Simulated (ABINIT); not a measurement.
# BeSe (F-43m): refractive index against wavelength

The refractive index of BeSe (F-43m) below the direct gap (4.70 eV on the mesh) is read from one computed spectrum, n = √(Re ε).

Symmetry: F-43m, No. 216, cubic system. The conventional cell has a = 5.070 Å, b = 5.070 Å, c = 5.070 Å, α = 90.00°, β = 90.00°, γ = 90.00°. Around Se on site c lie 4 Be at 2.20 Å. Be on site a is surrounded by 4 Se at 2.20 Å.

Method: ABINIT 10.8.3, PBE, independent particles, k-mesh 12×12×12, Lorentzian half width 0.05 eV.

Launch of the response step: `optic optic.abi`. The run took 67 s, its band step included, on 4 threads of Arm Neoverse V1, on a shared host.

```tsv
wavelength (nm)	photon energy E (eV)	n
1064	1.165	2.5705
850	1.459	2.5903
700	1.771	?
633	1.959	2.6368
532	2.331	2.6837
450	2.755	2.7536
405	3.061	2.8180
```

In the single-oscillator model n² − 1 = E₀E_d/(E₀² − E²), so 1/(n² − 1) = E₀/E_d − E²/(E₀E_d) is linear in E².

Working, on the rows shown:

| x = E² (eV²) | y = 1/(n² − 1) |
| --- | --- |
| 1.35784 | 0.178334 |
| 2.12762 | 0.175142 |
| 3.83641 | 0.167991 |
| 5.43137 | 0.161232 |
| 7.59115 | 0.151922 |
| 9.37179 | 0.144069 |

Means: x̄ = 4.9527, ȳ = 0.16311. Σ(x − x̄)(y − ȳ) = -0.2087, Σ(x − x̄)² = 48.87. Slope = -0.2087 / 48.87 = -0.004271; intercept = ȳ − slope · x̄ = 0.18427. Turned back into n, the line misses the rows shown by at most 0.0015.

Problem. What does the fit predict for the withheld row, and how well does it do?

Solution. At x = 3.1372 the line gives y = 0.17087, that is 2.6177. The run gave 2.6173, so the interpolation is off by 0.00041, 0.2 % of the range in the table.

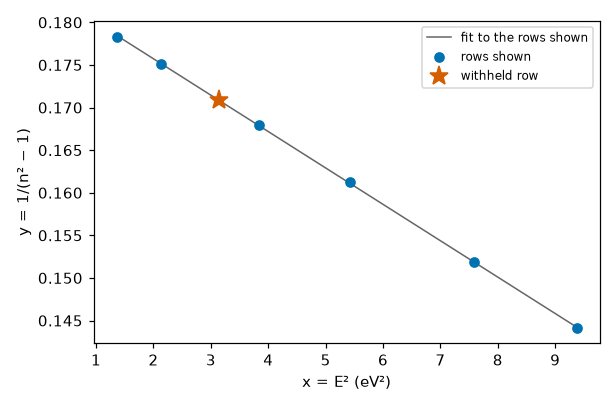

Refitted with all rows, the slope is -0.004273 and the intercept 0.18429. These give E₀ = √(intercept/−slope) = 6.57 eV and E_d = E₀/intercept = 35.6 eV; E₀ is 1.4 times the direct gap. The electronic limit at long wavelengths, without lattice vibrations, is n = √(1 + 1/intercept) = 2.535. The cell comes from an older database entry, whose edges can be off by a per cent or so. Excitons are left out and so are local fields; PBE gaps are as a rule too small. The values come from a sum over the points of one k-mesh and carry its error, which grows as the direct gap shrinks. Spin-orbit coupling is left out.

[Logs are printed without paths, hosts, clocks, repeated set-up lines and the standing remarks that a program may print on its own settings, such as how far it seeks lower states.]
